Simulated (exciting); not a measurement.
Consider KClO3, space group R3m.

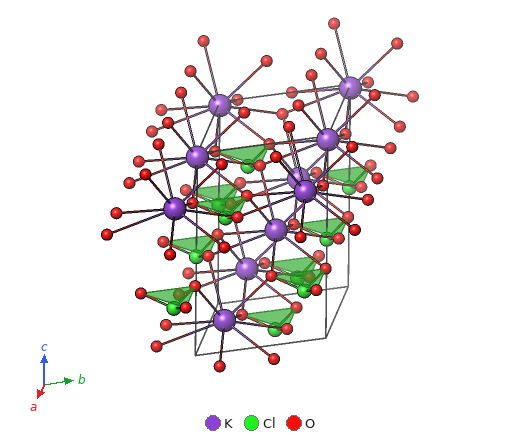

The structure (potassium purple, chlorine green, oxygen red). 2×1×1 conventional cells are drawn. Some periodic images of atoms are drawn too.

```xyz
5
Lattice="2.9120 1.6812 3.0349 -2.9120 1.6812 3.0349 0.0000 -3.3625 3.0349" Properties=species:S:1:pos:R:3 pbc="T T T"
K     0.0000    0.0000    8.9359
Cl    0.0000    0.0000    4.4534
O     0.0000   -1.3992    5.0208
O    -1.2117    0.6996    5.0208
O     1.2117    0.6996    5.0208
```

Absorber: atom 2, with nearest neighbours 3 O at 1.51 Å (site symmetry 3m). Method: exciting, all-electron LAPW+lo, PBEsol, exchange and screened direct term (singlet BSE), 3×3×3 shifted k points, 36 conduction bands, |G+q| up to 3 bohr⁻¹, full RPA screening with nempty = 65, Lorentzian half width 0.45 eV.

Q: Predict the Cl K near-edge structure at this level.

Bound core exciton? Yes on this mesh: the first bright state (over 5 % of the brightest) lies at -5.68 eV from the Kohn–Sham onset. Maxima (height): -5.6 eV (1.00) and 6.8 eV (0.20).

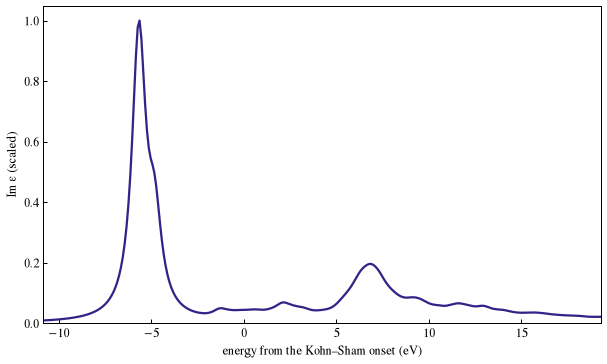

Energy from the Kohn–Sham onset, core level to the lowest empty state found on the meshes used; Im ε in relative units.

Binding energies aren't converged on 27 k points, and fine structure above the first lines is partly noise of the mesh. Exchange and the short-range direct term aren't converged in the kernel cutoff. The zero comes from the shifted mesh, which comes near the band minimum without meeting it. The Kohn–Sham onset, 2750 eV, is no photon energy: the scale needs a rigid shift. Bands and screening come from semilocal DFT, whose small gap overscreens. Vibrations and energy-dependent lifetimes are left out. The structure is a Materials Project entry, computed there, and may be a hypothetical form.

Measured cost of this study's runs, whether or not they are used above (exciting, PBEsol, LAPW, KClO3, 5 atoms, k-mesh 3×3×3), on shared hosts:

| run | empty bands | hardware | runs | wall time |
| --- | --- | --- | --- | --- |
| SCF | – | 2 MPI ranks of Arm Neoverse V1 | 2 | 4.5 to 4.9 min each |
| core-level BSE | 36 | 2 MPI ranks of Arm Neoverse V1 | 1 | 21 min |
| independent-particle core spectrum, from stored matrix elements | 36 | 2 threads of Arm Neoverse V1 | 1 | 1.5 s |
| core-level BSE without the direct term, from stored matrix elements | 36 | 2 threads of Arm Neoverse V1 | 1 | 9 s |

Each time is that of one step. Some steps read the files of earlier runs, which need not all be listed here.

[Banner, clock and machine lines of the logs are left out without a mark of their own.]

[Logs are printed without paths, hosts, clocks, repeated set-up lines and the standing remarks that a program may print on its own settings, such as how far it seeks lower states.]

[Hosts, paths, dates, database ids (printed as entryN), source tags and the programs' standing remarks are cut or masked in the printed files.]
